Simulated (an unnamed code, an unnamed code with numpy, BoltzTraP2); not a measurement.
# Band extrema and thermoelectric coefficients of CdSe (Cadmoselite), part 3 of 4

How do electrons and holes move in CdSe (Cadmoselite)? Find the band edges, their curvature and the transport coefficients against doping.

unnamed code; DFT PBEsol, scalar-relativistic, plane waves, PAW.

So far, gap on the ground-state mesh (eV): step 2 (a first look on a coarse mesh) 0.577; step 3 (relaxing the atoms, k-mesh 9×9×6, smearing width 0.02 eV) 0.541; step 5 (k-mesh 9×9×6, smearing width 0.01 eV, other band count) 0.541.

The database entry behind the starting cell differs from later determinations by our own check (inner coordinate of an old entry), so it need not match the best structure at ambient conditions.

## Step 6: Transport from the interpolated bands

Boltzmann transport with one relaxation time: doping only moves the chemical potential, and τ drops out of the Seebeck and Hall coefficients.

This step: DFT PBEsol, scalar-relativistic, plane waves, PAW (unnamed code with numpy post-processing).

Numbers from this step:

```yaml
hole_density_of_states_mass_at_300_k: 1.68 m_e, all valleys
electron_density_of_states_mass_at_300_k: 0.0688 m_e, all valleys; rough where light
gap_used: 0.5405 eV
```

Rigid bands, constant relaxation time; rows that the mesh does not resolve are left out; y agrees with x. Transport, by row:

```
T (K)  doping (cm^-3, + holes)  mu - E_VBM (eV)  S x (uV/K)  S z (uV/K)  sigma/tau x (1/(Ω m s))  sigma/tau z (1/(Ω m s))  kappa_e/tau x (W/(m K s))  kappa_e/tau z (W/(m K s))  S² sigma/tau x (W/(m K² s))  S² sigma/tau z (W/(m K² s))  R_H, B along z (cm³/C)  Lorenz number (1e-8 V²/K²)  conductivity mass (m_e)  minority/majority carriers  mean S with tau ~ 1/DOS (uV/K)
  300                 -3.00e20            1.551       -11.7       -11.5                  2.90e19                  3.24e19                    2.10e14                    2.37e14                       3.94e9                       4.30e9                 -0.0208                        2.43                    0.281                    1.60e-27                             2.4
  300                 -1.00e20            1.189       -16.4       -17.2                  1.43e19                  1.60e19                    1.04e14                    1.18e14                       3.82e9                       4.73e9                 -0.0628                        2.45                     0.19                    5.90e-21                             1.3
  300                 -3.00e19           0.9128       -28.6       -31.2                  6.40e18                  6.77e18                    4.66e13                    5.03e13                       5.25e9                       6.59e9                   -0.21                        2.44                     0.13                    8.50e-16                            -3.5
  300                  1.00e17            0.163       754.5       771.6                  2.82e15                  2.06e15                    1.62e10                    1.31e10                       1.61e9                       1.22e9                    89.9                        1.97                      1.1                     2.10e-6                           695.1
  300                  1.00e18           0.1033       556.3       573.4                  2.82e16                  2.06e16                    1.61e11                    1.30e11                       8.73e9                       6.76e9                    8.99                        1.96                      1.1                     2.00e-8                           505.3
  300                  3.00e18           0.0746         462       479.1                  8.45e16                  6.17e16                    4.84e11                    3.91e11                      1.80e10                      1.42e10                       3                        1.96                      1.1                     2.20e-9                           411.2
  300                  1.00e19           0.0423       359.4       376.5                  2.81e17                  2.06e17                    1.62e12                    1.31e12                      3.63e10                      2.92e10                   0.897                        1.98                      1.1                    1.90e-10                           308.9
  300                  3.00e19           0.0107       268.2       285.3                  8.37e17                  6.22e17                    4.94e12                    3.99e12                      6.02e10                      5.07e10                   0.298                        2.01                      1.1                    1.90e-11                           218.5
  300                  1.00e20          -0.0312       176.5       192.6                  2.71e18                  2.11e18                    1.70e13                    1.38e13                      8.45e10                      7.84e10                  0.0894                        2.11                     1.12                    1.10e-12                           129.4
  300                  3.00e20          -0.0863       111.2         122                  7.71e18                  6.57e18                    5.17e13                    4.42e13                      9.54e10                      9.78e10                  0.0311                        2.24                     1.15                    4.40e-14                            72.3
  300                  1.00e21          -0.1903        59.5        66.3                  2.48e19                  2.32e19                    1.70e14                    1.63e14                      8.77e10                      1.02e11                 0.00988                        2.31                     1.16                    2.40e-16                              40
  600                 -3.00e20            1.545       -23.7         -23                  2.87e19                  3.21e19                    4.17e14                    4.66e14                      1.61e10                      1.69e10                  -0.021                        2.42                    0.283                    5.90e-14                             4.7
  600                 -1.00e20            1.181       -34.2       -35.5                  1.41e19                  1.58e19                    2.05e14                    2.28e14                      1.65e10                      1.99e10                 -0.0634                        2.41                    0.192                    2.00e-10                             0.7
  600                 -3.00e19           0.9014       -55.7       -59.3                  6.26e18                  6.68e18                    8.69e13                    9.33e13                      1.94e10                      2.35e10                  -0.213                        2.32                    0.132                     1.50e-7                            -9.3
  600                 -1.00e19           0.7316       -95.4       -98.3                  2.70e18                  2.77e18                    3.44e13                    3.60e13                      2.45e10                      2.68e10                  -0.639                        2.14                    0.104                     1.20e-5                           -30.3
  600                 -1.00e18            0.534      -247.9      -250.4                  3.31e17                  3.32e17                    3.82e12                    3.91e12                      2.03e10                      2.08e10                   -6.34                        1.94                   0.0855                      0.0054                          -188.1
  600                 -1.00e17           0.4244      -377.5      -384.5                  5.02e16                  5.01e16                    1.78e12                    1.63e12                       7.15e9                       7.41e9                   -41.7                        5.76                        -                        0.31                          -351.4
  600                  1.00e17            0.364      -245.3      -279.3                  1.94e16                  1.89e16                    3.48e12                    3.14e12                       1.17e9                       1.47e9                   -86.7                        29.2                        -                        0.32                          -450.7
  600                  1.00e18           0.2642       552.8       549.7                  2.86e16                  2.44e16                    2.57e12                    2.58e12                       8.73e9                       7.37e9                     1.8                        15.8                     1.04                      0.0067                          -522.1
  600                  3.00e18           0.2075       552.5       567.1                  7.92e16                  6.67e16                    1.74e12                    1.66e12                      2.42e10                      2.15e10                    2.78                         3.8                     1.13                     7.50e-4                          -165.2
  600                  1.00e19           0.1445         461       477.9                  2.61e17                  2.20e17                    3.31e12                    2.99e12                      5.55e10                      5.03e10                   0.925                        2.16                     1.14                     6.70e-5                           288.2
  600                  3.00e19           0.0857       368.8       385.6                  7.80e17                  6.61e17                    9.29e12                    8.32e12                      1.06e11                      9.83e10                   0.311                        2.02                     1.14                     7.20e-6                           299.6
  600                  1.00e20           0.0166       269.8       285.6                  2.58e18                  2.22e18                    3.08e13                    2.78e13                      1.87e11                      1.81e11                   0.094                        2.02                     1.15                     5.60e-7                           215.3
  600                  3.00e20          -0.0587       186.7       199.9                  7.57e18                  6.79e18                    9.25e13                    8.55e13                      2.64e11                      2.71e11                  0.0319                        2.06                     1.16                     4.40e-8                           139.2
  600                  1.00e21          -0.1779       109.4       118.8                  2.44e19                  2.36e19                    3.13e14                    3.02e14                      2.92e11                      3.33e11                 0.00985                        2.13                     1.17                     1.30e-9                            75.7
  900                 -1.00e20            1.167       -51.7       -53.2                  1.39e19                  1.55e19                    2.97e14                    3.28e14                      3.71e10                      4.40e10                 -0.0644                        2.37                    0.195                     9.50e-7                            -0.8
  900                 -3.00e19           0.8823       -83.8       -88.1                  6.00e18                  6.43e18                    1.20e14                    1.29e14                      4.21e10                      4.98e10                  -0.218                        2.22                    0.138                     1.20e-4                           -19.5
  900                 -1.00e19           0.7044        -136      -140.3                  2.50e18                  2.60e18                    4.66e13                    4.94e13                      4.63e10                      5.12e10                  -0.652                        2.08                    0.112                      0.0037                           -62.3
  900                 -3.00e18           0.5724      -207.8      -212.3                  9.00e17                  9.21e17                    2.05e13                    2.10e13                      3.89e10                      4.15e10                   -2.02                        2.53                        -                       0.063                            -146
  900                 -1.00e18           0.5016      -242.8      -249.4                  4.48e17                  4.55e17                    1.97e13                    1.93e13                      2.64e10                      2.83e10                   -4.08                        4.83                        -                        0.34                          -208.2
  900                 -1.00e17           0.4615      -235.8        -246                  2.99e17                  3.02e17                    2.43e13                    2.35e13                      1.66e10                      1.83e10                   -5.88                        8.91                        -                        0.89                          -247.4
  900                  1.00e17           0.4525      -227.9      -239.4                  2.74e17                  2.76e17                    2.59e13                    2.49e13                      1.42e10                      1.58e10                    -6.3                        10.3                        -                         0.9                          -256.7
  900                  1.00e18           0.4151      -154.5      -173.1                  1.99e17                  1.98e17                    3.36e13                    3.24e13                       4.75e9                       5.94e9                   -7.56                        18.6                        -                        0.35                          -294.6
  900                  3.00e18           0.3569       111.4        86.8                  1.60e17                  1.54e17                    4.13e13                    4.10e13                       1.99e9                       1.16e9                   -5.15                          29                        -                       0.081                          -351.3
  900                  1.00e19           0.2689       425.3       427.4                  2.78e17                  2.56e17                    2.73e13                    2.79e13                      5.04e10                      4.67e10                   0.135                        11.3                     1.05                      0.0086                            -386
  900                  3.00e19           0.1828       415.9       428.4                  7.60e17                  6.93e17                    2.13e13                    2.07e13                      1.31e11                      1.27e11                   0.283                        3.18                     1.15                     9.60e-4                          -136.1
  900                  1.00e20           0.0843       325.2       338.4                  2.49e18                  2.29e18                    4.59e13                    4.27e13                      2.64e11                      2.62e11                   0.095                        2.05                     1.16                     8.10e-5                             190
  900                  3.00e20          -0.0154       237.3       249.1                  7.39e18                  6.93e18                    1.32e14                    1.23e14                      4.16e11                      4.30e11                  0.0322                        1.98                     1.17                     7.50e-6                           178.2
  900                  1.00e21          -0.1555       149.8       157.4                  2.40e19                  2.36e19                    4.44e14                    4.21e14                      5.38e11                      5.85e11                 0.00977                        2.03                     1.18                     3.70e-7                           105.8
```

Mean of the diagonal. Seebeck coefficient against p-type doping:

```
p-type doping (cm^-3)  300 K (μV/K)  600 K (μV/K)  900 K (μV/K)
               1.0e17           760          -257          -232
               1.0e18           562           552          -161
               3.0e18           468           557           103
               1.0e19           365           467           426
               3.0e19           274           374           420
               1.0e20           182           275           330
               3.0e20           115           191           241
               1.0e21          61.8           112           152
```

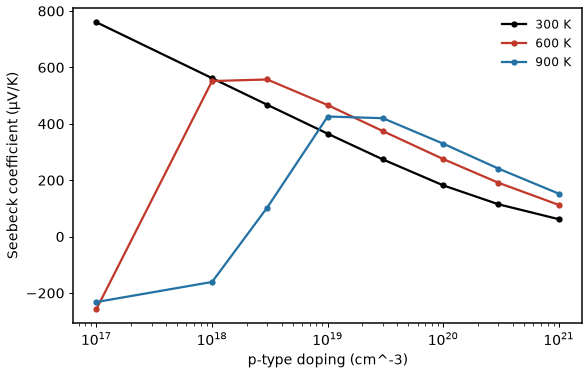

Seebeck coefficient against p-type doping.

Table of density of states by energy, zero at the valence-band maximum; read off at these points:

```
energy (eV)  density of states (states/eV/cell)
      -1.46                                4.37
      -1.40                                3.84
      -1.20                                5.63
      -1.16                                6.45
      -1.00                                4.90
      -0.80                                3.75
      -0.60                                2.40
      -0.40                                1.59
      -0.20                                1.03
       0.00                               0.059
       0.20                                   0
       0.40                                   0
       0.60                             0.00300
       0.80                               0.014
       1.00                               0.024
       1.20                              0.0470
       1.40                              0.0660
       1.60                               0.083
       1.80                               0.145
       2.00                               0.172
```

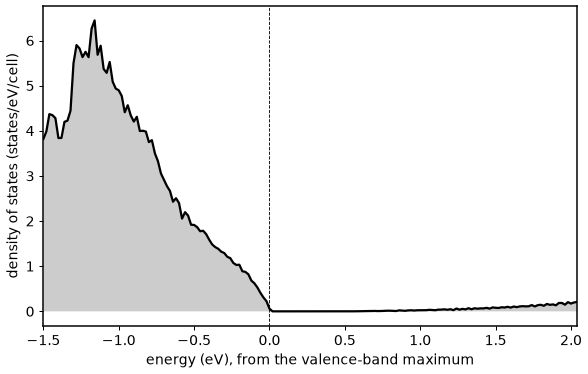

Density of states, plotted against energy.

The hot, lightly doped rows show conduction by both carriers. Its onset is set by the gap, which a semilocal level does not get right.

Settings: bands on 18×18×8 points, 1202 star functions (5 a point), sums on 105×105×55; no shift of the gap.

The thermal density-of-states mass of electrons, 0.069 mₑ, differs from 0.055 mₑ from the curvature and the valley count: the sum on the mesh is rough for so light a band.

Measured cost of this study's runs, whether or not they are used above (CdSe, 4 atoms), all on 4 threads of Arm Neoverse V2, shared host:

| program | run | level | k-mesh | cutoff | dense mesh | runs | wall time |
| --- | --- | --- | --- | --- | --- | --- | --- |
| unnamed code | SCF | PBEsol | 6×6×4 to 9×9×6 | 420 eV to 1387.8 eV | – | 3 | 2.1 to 29 s each |
| unnamed code | relaxation of atoms | PBEsol | 9×9×6 | 420 eV | – | 1 | 23 s |
| unnamed code | SCF, dense-mesh levels and bands, from a saved state | PBEsol | 9×9×6 | 420 eV to 1387.8 eV | 18×18×8 | 3 | 23 s to 2.5 min each |
| unnamed code | SCF and states at listed k-points, from a saved state | PBEsol | 9×9×6 | 420 eV to 1387.8 eV | – | 3 | 13 to 90 s each |
| BoltzTraP2 | BoltzTraP2 interpolation and integration | PBEsol | – | – | 18×18×8 | 3 | 3.3 to 3.6 s each |
| unnamed code | relaxation of atoms and states at listed k-points | PBEsol | 9×9×4 | 420 eV | – | 12 | 7.4 to 22 s each |
| unnamed code | DFPT phonons | PBEsol | 9×9×6 | 420 eV | – | 1 | 5.1 min |
| unnamed code | SCF | LDA | 9×9×6 | 420 eV | – | 1 | 6.5 s |
| unnamed code | SCF, dense-mesh levels and bands, from a saved state | LDA | 9×9×6 | 420 eV | 18×18×8 | 1 | 24 s |
| unnamed code | SCF and states at listed k-points, from a saved state | LDA | 9×9×6 | 420 eV | – | 1 | 13 s |
| BoltzTraP2 | BoltzTraP2 interpolation and integration | LDA | – | – | 18×18×8 | 1 | 3 s |
| unnamed code | relaxation of atoms and states at listed k-points | LDA | 9×9×4 | 420 eV | – | 6 | 7.4 to 24 s each |
| unnamed code | SCF | PBE | 9×9×6 | 420 eV | – | 1 | 6.2 s |
| unnamed code | SCF, dense-mesh levels and bands, from a saved state | PBE | 9×9×6 | 420 eV | 18×18×8 | 1 | 24 s |
| unnamed code | SCF and states at listed k-points, from a saved state | PBE | 9×9×6 | 420 eV | – | 1 | 13 s |
| BoltzTraP2 | BoltzTraP2 interpolation and integration | PBE | – | – | 18×18×8 | 1 | 3.1 s |
| unnamed code | relaxation of atoms and states at listed k-points | PBE | 6×6×4 | 420 eV | – | 6 | 4.6 to 12 s each |
| unnamed code | SCF | r2SCAN | 9×9×6 | 500 eV | – | 1 | 13 s |
| unnamed code | SCF, dense-mesh levels and bands, from a saved state | r2SCAN | 9×9×6 | 500 eV | 12×12×6 | 1 | 27 s |
| unnamed code | SCF and states at listed k-points, from a saved state | r2SCAN | 9×9×6 | 500 eV | – | 1 | 24 s |
| unnamed code | relaxation of atoms and states at listed k-points | r2SCAN | 6×6×4 | 500 eV | – | 6 | 14 to 34 s each |
| unnamed code | SCF | PBEsol, spin-orbit | 9×9×6 | 420 eV | – | 1 | 37 s |
| unnamed code | SCF, dense-mesh levels and bands, from a saved state | PBEsol, spin-orbit | 9×9×6 | 420 eV | 12×12×6 | 1 | 1.9 min |
| unnamed code | SCF and states at listed k-points, from a saved state | PBEsol, spin-orbit | 9×9×6 | 420 eV | – | 1 | 1.7 min |
| BoltzTraP2 | BoltzTraP2 interpolation and integration | PBEsol, spin-orbit | – | – | 12×12×6 | 1 | 3.3 s |
| unnamed code | relaxation of atoms and states at listed k-points | PBEsol, spin-orbit | 9×9×4 | 420 eV | – | 6 | 42 s to 2.1 min each |
| unnamed code | SCF | r2SCAN, spin-orbit | 9×9×6 | 500 eV | – | 1 | 78 s |
| unnamed code | SCF, dense-mesh levels and bands, from a saved state | r2SCAN, spin-orbit | 9×9×6 | 500 eV | 12×12×6 | 1 | 2.9 min |
| unnamed code | SCF and states at listed k-points, from a saved state | r2SCAN, spin-orbit | 9×9×6 | 500 eV | – | 1 | 2.5 min |
| BoltzTraP2 | BoltzTraP2 interpolation and integration | r2SCAN, spin-orbit | – | – | 12×12×6 | 1 | 3.4 s |
| unnamed code | cell relaxation | PBEsol | 9×9×6 | 420 eV | – | 1 | 19 s |
| unnamed code | cell relaxation | PBE+D3(BJ) | 9×9×6 | 420 eV | – | 1 | 31 s |
| unnamed code | SCF | PBE+D3(BJ) | 9×9×6 | 420 eV | – | 1 | 6 s |
| unnamed code | SCF, dense-mesh levels and bands, from a saved state | PBE+D3(BJ) | 9×9×6 | 420 eV | 18×18×8 | 1 | 25 s |
| unnamed code | SCF and states at listed k-points, from a saved state | PBE+D3(BJ) | 9×9×6 | 420 eV | – | 1 | 14 s |
| BoltzTraP2 | BoltzTraP2 interpolation and integration | PBE+D3(BJ) | – | – | 18×18×8 | 1 | 3.7 s |

(Part 3 of 4 ends here.)

[Launcher and loader lines and one remark on files are left out of these logs.]

[Logs are printed without paths, hosts, clocks, repeated set-up lines and the standing remarks that a program may print on its own settings, such as how far it seeks lower states.]

[Hosts, paths, dates, database ids (printed as entryN), source tags and the programs' standing remarks are cut or masked in the printed files.]
